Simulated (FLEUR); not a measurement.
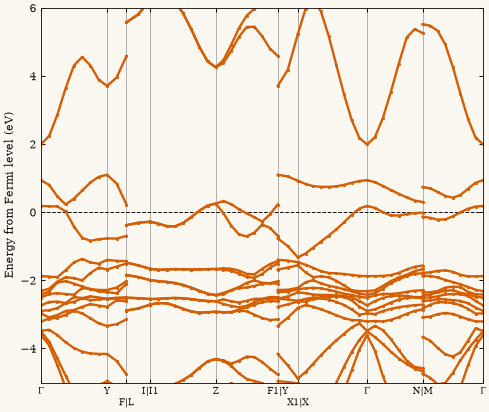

Band structure. Energies are counted from the Fermi level.

System: CuO, space group Cc (No. 9), 4 atoms in the primitive cell.

```cif
data_structure
_symmetry_space_group_name_H-M 'Cc'
_symmetry_Int_Tables_number 9
_cell_length_a 4.6893
_cell_length_b 3.4268
_cell_length_c 5.1321
_cell_angle_alpha 90.000
_cell_angle_beta 99.653
_cell_angle_gamma 90.000
_cell_volume 81.30
loop_
_atom_site_label
_atom_site_type_symbol
_atom_site_symmetry_multiplicity
_atom_site_Wyckoff_symbol
_atom_site_fract_x
_atom_site_fract_y
_atom_site_fract_z
_atom_site_occupancy
Cu1 Cu 4 a 0.25000 0.75320 0.50000 1
O1 O 4 a 0.48850 0.08290 0.75370 1
```

FLEUR; r2SCAN, all-electron, no spin polarisation, no spin-orbit coupling, 10×10×5 k mesh, Fermi-Dirac smearing of 0.05 eV.

Question: Metal, semiconductor or insulator?

Answer: A metal: 2 bands cross the Fermi level along this path.

Question: Which levels at Γ lie nearest to the Fermi level?

Answer: At Γ the nearest levels lie 1.88 eV below and 0.18 eV above the Fermi level.

Question: On which lines of the path do bands cross the Fermi level?

Answer: Bands cross the Fermi level on Γ–Y, I1–Z, Z–F1, X–Γ, Γ–N and M–Γ, and not on Y–F, L–I and Y–X1.

The meta-GGA is that of a development version, with a GGA for the radial functions and cores and without core tails. The run has no spin polarisation, though such a crystal can be magnetic. Semilocal functionals often make such compounds metallic where correlation or magnetic order opens a gap, which also shifts bond lengths. The k mesh is thin for a metal, so its Fermi level is uncertain. Bands are joined in order of energy, so crossings between the computed points show as kinks or gaps. In reduced coordinates of the cell that was run, Y is (−0.5, −0.5, 0), F is (−0.525, −0.525, 0.326), L is (−0.5, −0.5, 0.5), I is (−0.634, −0.366, 0.5), I1 is (−0.366, 0.366, 0.5), Z is (0, 0, 0.5), F1 is (−0.475, −0.475, 0.674), X1 is (−0.613, −0.387, 0), X is (−0.387, 0.387, 0), N is (−0.5, 0, 0) and M is (−0.5, 0, 0.5).

Run time: the r2SCAN band structure behind this (4 atoms in its input) took 23 min on one thread of Arm Neoverse V1. The command was `inpgen -f crystal.txt -profile fastHighL; fleur_MPI; fleur_MPI (bands)`. The host was shared with other jobs, which can slow a run.
